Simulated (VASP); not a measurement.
# TiTe₂: electron bands, by element

Two layers of TiTe₂, a = 3.777 Å in the plane. Computed with LDA in VASP (a plane-wave cutoff of 300 eV and 9 × 9 × 1 k-points). The size of the dots shows how much of each state lies on each element, as shares of the weight projected on atoms.

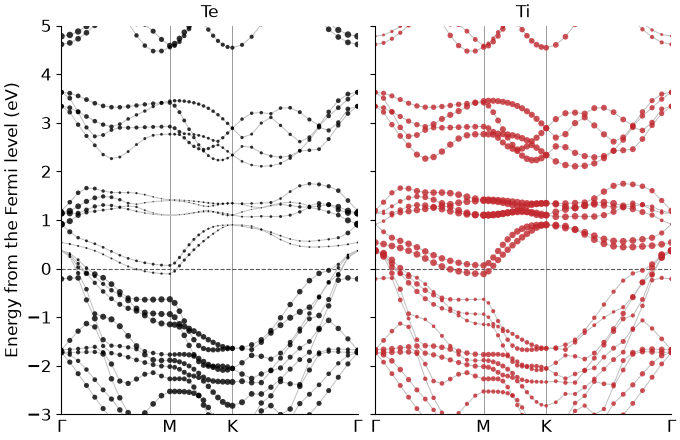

Within 0.3 eV of the Fermi level the states on these lines have 72 % of their weight on Ti and 28 % on Te. Spin–orbit coupling is left out.

Run time: 23 s on 2 MPI ranks of Intel Xeon 6975P-C (Granite Rapids), shared host (VASP, SCF, bands and DOS, LDA, TiTe2, 6 atoms, k-mesh 9×9×1, cutoff 300 eV).
